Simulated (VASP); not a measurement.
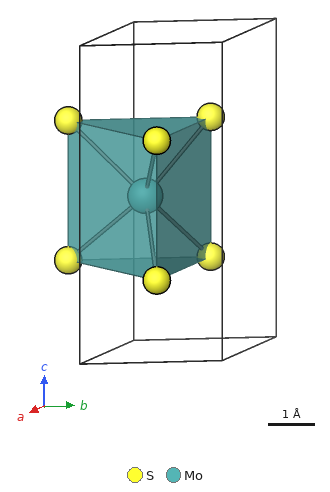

Figure 1. The structure (polyhedral view of the cell of the calculation, seen slightly off an axis; polyhedra are completed across the faces of the cell).

# Run report: MoS$_{2}$, single-point calculation

MoS$_{2}$ (slab, 3 atoms in the cell), computed with Kohn-Sham DFT of a periodic cell, PBEsol, VASP PAW PBE potentials, recommended, no spin polarisation (VASP 6.6.1).

The structure derives from an entry of the Crystallography Open Database. It belongs to a series of runs on one base structure; here: grid = ENCUT=460 k=8x8x1 vacuum=4 LDIPOL=True ISMEAR=0 SIGMA=0.05 EDIFF=1e-07.

## INCAR
```
SYSTEM = MoS2
PREC = Accurate
ENCUT = 460
EDIFF = 1E-7
ISMEAR = 0
SIGMA = 0.05
LREAL = .FALSE.
LASPH = .TRUE.
NELM = 120
ALGO = Normal
ISIF = 2
LWAVE = .FALSE.
LCHARG = .FALSE.
LDIPOL = .TRUE.
IDIPOL = 3
DIPOL = 0.5 0.5 0.500
GGA = PS
NBANDS = 24
LVHAR = .TRUE.
LVACPOTAV = .TRUE.
```

## KPOINTS
```
Automatic mesh
0
G
  8 8 1
  0 0 0
```

## POSCAR
```
MoS2
1.0
    3.1690000000      0.0000000000      0.0000000000
   -1.5845000000      2.7444345000      0.0000000000
    0.0000000000      0.0000000000      7.1302960000
S Mo
2 1
Direct
    0.3333333333      0.6666666667      0.2804932642
    0.3333333333      0.6666666667      0.7195067358
    0.6666666667      0.3333333333      0.5000000000
```

Machine: 1 thread of Intel Xeon (Sapphire Rapids), 256 GiB of memory available, shared host.

Command:
```bash
cat potpaw_PBE.64/S/POTCAR potpaw_PBE.64/Mo_sv/POTCAR > POTCAR
mpirun -np 1 vasp_std > vasp.out
```

## OSZICAR
```
N       E                     dE             d eps       ncg     rms          rms(c)
DAV:   1     0.183991779249E+03    0.18399E+03   -0.13468E+04   504   0.912E+02
DAV:   2    -0.175587910888E+02   -0.20155E+03   -0.19391E+03   600   0.268E+02
DAV:   3    -0.247109693775E+02   -0.71522E+01   -0.71109E+01   600   0.494E+01
DAV:   4    -0.247914510261E+02   -0.80482E-01   -0.80464E-01   560   0.553E+00
DAV:   5    -0.247930247884E+02   -0.15738E-02   -0.15737E-02   624   0.753E-01    0.247E+01
DAV:   6    -0.236908002989E+02    0.11022E+01   -0.86164E+00   488   0.163E+01    0.853E+00
DAV:   7    -0.234075510046E+02    0.28325E+00   -0.34530E+00   480   0.952E+00    0.592E+00
DAV:   8    -0.232768436683E+02    0.13071E+00   -0.54815E-01   568   0.398E+00    0.142E+00
DAV:   9    -0.232758043226E+02    0.10393E-02   -0.20101E-02   568   0.759E-01    0.566E-01
DAV:  10    -0.232756363322E+02    0.16799E-03   -0.34946E-03   584   0.375E-01    0.111E-01
DAV:  11    -0.232759037704E+02   -0.26744E-03   -0.46145E-04   544   0.113E-01    0.740E-02
DAV:  12    -0.232759222038E+02   -0.18433E-04   -0.61593E-05   600   0.379E-02    0.282E-02
DAV:  13    -0.232759993552E+02   -0.77151E-04   -0.85489E-05   496   0.372E-02    0.152E-02
DAV:  14    -0.232760012827E+02   -0.19275E-05   -0.41244E-06   640   0.102E-02    0.538E-03
DAV:  15    -0.232760019567E+02   -0.67400E-06   -0.73857E-07   536   0.379E-03    0.385E-03
DAV:  16    -0.232760019793E+02   -0.22604E-07   -0.52650E-08   496   0.134E-03
   1 F= -.23276002E+02 E0= -.23276002E+02  d E =-.256770E-11
```

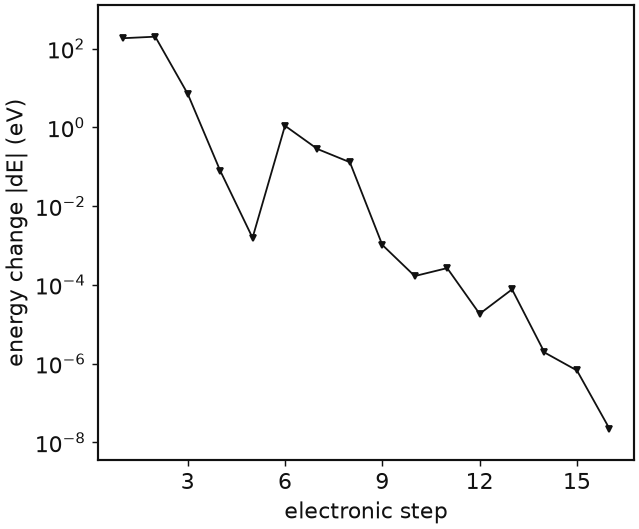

Figure 2. Convergence of the self-consistent field: energy change |dE| against the electronic step. It takes 16 electronic steps. The density is held fixed in the first few steps, and dE rises again when its update begins.

## Parts of OUTCAR
```
SYSTEM = MoS2
   PREC = Accurate
   ENCUT = 460
   EDIFF = 1E-7
   ISMEAR = 0
   LREAL = .FALSE.
   LASPH = .TRUE.
   NELM = 120
   ISIF = 2
   GGA = PS

 Found     10 irreducible k-points:

 Following reciprocal coordinates:
            Coordinates               Weight
  0.000000  0.000000  0.000000      1.000000
  0.125000  0.000000  0.000000      6.000000
  0.250000  0.000000  0.000000      6.000000
  0.375000  0.000000  0.000000      6.000000
  0.500000  0.000000  0.000000      3.000000
  0.125000  0.125000  0.000000      6.000000
   k-points           NKPTS =     10   k-points in BZ     NKDIM =     10   number of bands    NBANDS=     24
   number of dos      NEDOS =    301   number of ions     NIONS =      3
   total plane-waves  NPLWV =  28800
   dimension x,y,z NGX =    24 NGY =   24 NGZ =   50
   dimension x,y,z NGXF=    48 NGYF=   48 NGZF=  100
   ions per type =               2   1
   NGX,Y,Z   is equivalent  to a cutoff of  12.59, 12.59, 11.66 a.u.
   NGXF,Y,Z  is equivalent  to a cutoff of  25.18, 25.18, 23.32 a.u.
 SYSTEM =  MoS2
   PREC   = accura    normal or accurate (medium, high low for compatibility)
   ISTART =      0    job   : 0-new  1-cont  2-samecut
   ICHARG =      2    charge: 1-file 2-atom 10-const
   ISPIN  =      1    spin polarized calculation?
   LNONCOLLINEAR =      F non collinear calculations
   LSORBIT =      F    spin-orbit coupling
   LASPH  =      T    aspherical Exc in radial PAW
   ENCUT  =  460.0 eV  33.81 Ry    5.81 a.u.   5.54  5.54 12.47*2*pi/ulx,y,z
   NELM   =    120;   NELMIN=  2; NELMDL= -5     # of ELM steps
   EDIFF  = 0.1E-06   stopping-criterion for ELM
   LREAL  =      F    real-space projection
   EDIFFG = 0.1E-05   stopping-criterion for IOM
   NSW    =      0    number of steps for IOM
   IBRION =     -1    ionic relax: 0-MD 1-quasi-New 2-CG
   NFREE  =      0    steps in history (QN), initial steepest desc. (CG)
   ISIF   =      2    stress and relaxation
   ISYM   =      2    0-nonsym 1-usesym 2-fastsym
   POTIM  = 0.5000    time-step for ionic-motion
   TEBEG  =    0.0;   TEEND  =   0.0 temperature during run
   PSTRESS=    0.0 pullay stress
   NELECT =      26.0000    total number of electrons
   NUPDOWN=      -1.0000    fix difference up-down
   EMIN   =  10.00;   EMAX   =-10.00  energy-range for DOS
   EFERMI =   0.00;   METHOD = LEGACY
   ISMEAR =     0;   SIGMA  =   0.05  broadening in eV -4-tet -1-fermi 0-gaus
   EFERMI_NEDOS =   21; number of points for ismear=-14 and -15
   IALGO  =     38    algorithm
   IMIX   =      4    mixing-type and parameters
     AMIX     =   0.40;   BMIX     =  1.00
     AMIX_MAG =   1.60;   BMIX_MAG =  1.00
  volume/ion in A,a.u.               =      20.67       139.49
  Fermi-wavevector in a.u.,A,eV,Ry     =   1.225289  2.315460 20.426864  1.501332
  Thomas-Fermi vector in A             =   2.360332
   LORBIT       =      0    0 simple, 1 ext, 2 COOP (PROOUT), +10 PAW based schemes
   GGA     = PS    functional components
   LHFCALC =     F    Hartree Fock is set to
   AEXX    =    0.0000 exact exchange contribution
   IVDW    =     0    specifies the selected vdW correction
   LEPSILON=     F    determine dielectric tensor
   LRPA    =     F    only Hartree local field effects (RPA)
 non-spin polarized calculation
 Gauss-broadening in eV      SIGMA  =   0.05
  energy-cutoff  :      460.00
  volume of cell :       62.01
 maximum number of plane-waves:      1417
 NGX is ok and might be reduce to    24
   NGX = 11   NGY = 11   NGZ = 25

 number of electron      26.0000006 magnetization

 dipolmoment           0.000000      0.000000     -0.000000 electrons x Angstroem

 Free energy of the ion-electron system (eV)
  ---------------------------------------------------
  ext. energy  EPLUGINS =         0.00000000
  ---------------------------------------------------
  free energy    TOTEN  =       -23.27600198 eV

  energy without entropy =      -23.27600198  energy(sigma->0) =      -23.27600198

 E-fermi :   5.1188     XC(G=0):  -9.8601     alpha+bet :-11.6392

 val. band max:        4.8910284119   @ k =   0.3750   0.2500   0.0000
 cond. band min:       6.8933727141   @ k =   0.2500   0.1250   0.0000
 fundamental gap:      2.0023443022
 Fermi energy:         5.1188045567

 k-point     1 :       0.0000    0.0000    0.0000
  band No.  band energies     occupation
      1     -55.6820      2.00000
      2     -29.8561      2.00000
      3     -29.6463      2.00000
      4     -29.6463      2.00000
      5      -9.0630      2.00000
      6      -7.6880      2.00000
      7      -0.7724      2.00000
      8       2.4645      2.00000
      9       2.4645      2.00000
     10       3.6021      2.00000
     11       3.6021      2.00000
     12       3.6863      2.00000
     13       4.7438      2.00000
     14       7.8845      0.00000
     15       7.8845      0.00000
     16       8.1071      0.00000
     17       8.1071      0.00000
     18      10.9990      0.00000
     19      12.3206      0.00000
     20      14.1685      0.00000
     21      15.9253      0.00000
     22      15.9253      0.00000
     23      17.7604      0.00000
     24      18.1427      0.00000

 k-point     2 :       0.1250    0.0000    0.0000
  band No.  band energies     occupation
      1     -55.6761      2.00000
      2     -29.8446      2.00000
      3     -29.7052      2.00000
      4     -29.6597      2.00000
      5      -8.8295      2.00000
      6      -7.5929      2.00000
      7      -0.5131      2.00000
      8       1.9738      2.00000
      9       2.6111      2.00000
     10       2.7063      2.00000
     11       3.2548      2.00000
     12       4.2516      2.00000
     13       4.6863      2.00000
     14       7.4595      0.00000
     15       7.7205      0.00000
     16       7.8576      0.00000
     17       8.2639      0.00000
     18      11.8193      0.00000
     19      12.8441      0.00000
     20      15.0938      0.00000
     21      15.2635      0.00000
     22      16.6638      0.00000
     23      16.7548      0.00000
     24      17.5342      0.00000

 k-point     3 :       0.2500    0.0000    0.0000
  band No.  band energies     occupation
      1     -55.6619      2.00000
      2     -29.8452      2.00000
      3     -29.8166      2.00000
      4     -29.6919      2.00000
      5      -8.2118      2.00000
      6      -7.3433      2.00000
      7      -0.0866      2.00000
      8       1.1823      2.00000
      9       1.5376      2.00000
     10       2.6035      2.00000
     11       3.3094      2.00000
     12       3.9525      2.00000
     13       4.2337      2.00000
     14       7.0074      0.00000
     15       7.4367      0.00000
     16       8.1737      0.00000
     17       8.9225      0.00000
     18      12.3310      0.00000
     19      13.8235      0.00000
     20      14.3508      0.00000
     21      14.7217      0.00000
     22      16.9662      0.00000
     23      17.3047      0.00000
     24      18.0390      0.00000

 k-point     4 :       0.3750    0.0000    0.0000
  band No.  band energies     occupation
      1     -55.6477      2.00000
      2     -29.9823      2.00000
      3     -29.7884      2.00000
      4     -29.7238      2.00000
      5      -7.4785      2.00000
      6      -7.0567      2.00000
      7      -0.4678      2.00000
      8       0.6279      2.00000
      9       0.9948      2.00000
     10       2.0966      2.00000
     11       3.4997      2.00000
     12       3.9049      2.00000
     13       4.0292      2.00000
     14       7.2927      0.00000
     15       7.4049      0.00000
     16       8.8916      0.00000
     17       9.3403      0.00000
     18      11.8625      0.00000
     19      12.6058      0.00000
     20      13.3156      0.00000
     21      15.0818      0.00000
     22      16.5144      0.00000
     23      16.8862      0.00000
     24      17.5151      0.00000

 k-point     5 :       0.5000    0.0000    0.0000
  band No.  band energies     occupation
      1     -55.6418      2.00000
      2     -30.0382      2.00000
      3     -29.7767      2.00000
      4     -29.7370      2.00000
      5      -7.1195      2.00000
      6      -6.9235      2.00000
      7      -0.8088      2.00000
      8       0.2539      2.00000
      9       0.8636      2.00000
     10       1.9130      2.00000
     11       3.3464      2.00000
     12       4.1264      2.00000
     13       4.3050      2.00000
     14       7.3526      0.00000
     15       7.8123      0.00000
     16       9.1377      0.00000
     17       9.4619      0.00000
     18      10.7432      0.00000
     19      12.8396      0.00000
     20      13.1086      0.00000
     21      14.5423      0.00000
     22      16.0289      0.00000
     23      16.1787      0.00000
     24      17.8486      0.00000

 k-point     6 :       0.1250    0.1250    0.0000
  band No.  band energies     occupation
      1     -55.6661      2.00000
      2     -29.8248      2.00000
      3     -29.7981      2.00000
      4     -29.6890      2.00000
      5      -8.4025      2.00000
      6      -7.4190      2.00000
      7      -0.1297      2.00000
      8       1.3685      2.00000
      9       1.9857      2.00000
     10       2.4285      2.00000
     11       3.0526      2.00000
     12       4.3561      2.00000
     13       4.4228      2.00000
     14       6.9611      0.00000
     15       7.5223      0.00000
     16       7.6895      0.00000
     17       8.9381      0.00000
     18      12.4928      0.00000
     19      14.0228      0.00000
     20      14.5596      0.00000
     21      15.3023      0.00000
     22      16.3952      0.00000
     23      16.6639      0.00000
     24      17.9690      0.00000

 [... further k-points ...]

------------------------ aborting loop because EDIFF is reached ----------------------------------------

  FORCE on cell =-STRESS in cart. coord.  units (eV):
  Direction    XX          YY          ZZ          XY          YZ          ZX
  --------------------------------------------------------------------------------------
  -------------------------------------------------------------------------------------
  Total       -1.4331441     -1.4331441      0.3483558     -0.0000000      0.0000000      0.0000000
  in kB      -37.0269348    -37.0269347      9.0001741     -0.0000000      0.0000000      0.0000000
  external PRESSURE =     -21.6845651 kB  Pullay stress =       0.0000000 kB

 VOLUME and BASIS-vectors are now :
 -----------------------------------------------------------------------------
  energy-cutoff  :      460.00
  volume of cell :       62.01
      direct lattice vectors                 reciprocal lattice vectors
     3.169000000  0.000000000  0.000000000     0.315556958  0.182186895  0.000000000
    -1.584500000  2.744434500  0.000000000     0.000000000  0.364373790  0.000000000
     0.000000000  0.000000000  7.130296000     0.000000000  0.000000000  0.140246632

 POSITION                                       TOTAL-FORCE (eV/Angst)
 -----------------------------------------------------------------------------------
     -0.00000      1.82962      2.00000         0.000000      0.000000      0.325423
     -0.00000      1.82962      5.13030         0.000000      0.000000     -0.325423
      1.58450      0.91481      3.56515        -0.000000     -0.000000      0.000000
 -----------------------------------------------------------------------------------
    total drift:                               -0.000000      0.000000      0.000000

  FREE ENERGIE OF THE ION-ELECTRON SYSTEM (eV)
  ---------------------------------------------------
  free  energy   TOTEN  =       -23.2760019793 eV

  energy  without entropy=      -23.2760019793  energy(sigma->0) =      -23.27600198
```

## CONTCAR
```
MoS2
   1.00000000000000
     3.1690000000000000    0.0000000000000000    0.0000000000000000
    -1.5845000000000000    2.7444345000000001    0.0000000000000000
     0.0000000000000000    0.0000000000000000    7.1302960000000004
  S               Mo
     2     1
Direct
     0.3333333332999970    0.6666666667000030    0.2804932641999969
     0.3333333332999970    0.6666666667000030    0.7195067358000031
     0.6666666667000030    0.3333333332999970    0.5000000000000000

  0.00000000E+00  0.00000000E+00  0.00000000E+00
  0.00000000E+00  0.00000000E+00  0.00000000E+00
  0.00000000E+00  0.00000000E+00  0.00000000E+00
```

## Results in brief

- outcome: converged
- electrons treated: 26
- free energy: −23.2760 eV
- Fermi energy: 5.119 eV
- gap on the k-point mesh: 2.00 eV
- largest force (length of the vector): 0.325 eV/Å
- wall time: 10 s
- peak memory: 0.16 GiB

## Remarks

Settings chosen away from the usual ones: grid = ENCUT=460 k=8x8x1 vacuum=4 LDIPOL=True ISMEAR=0 SIGMA=0.05 EDIFF=1e-07. The settings depart from the standard set-up of this series, which can bear on the numbers.
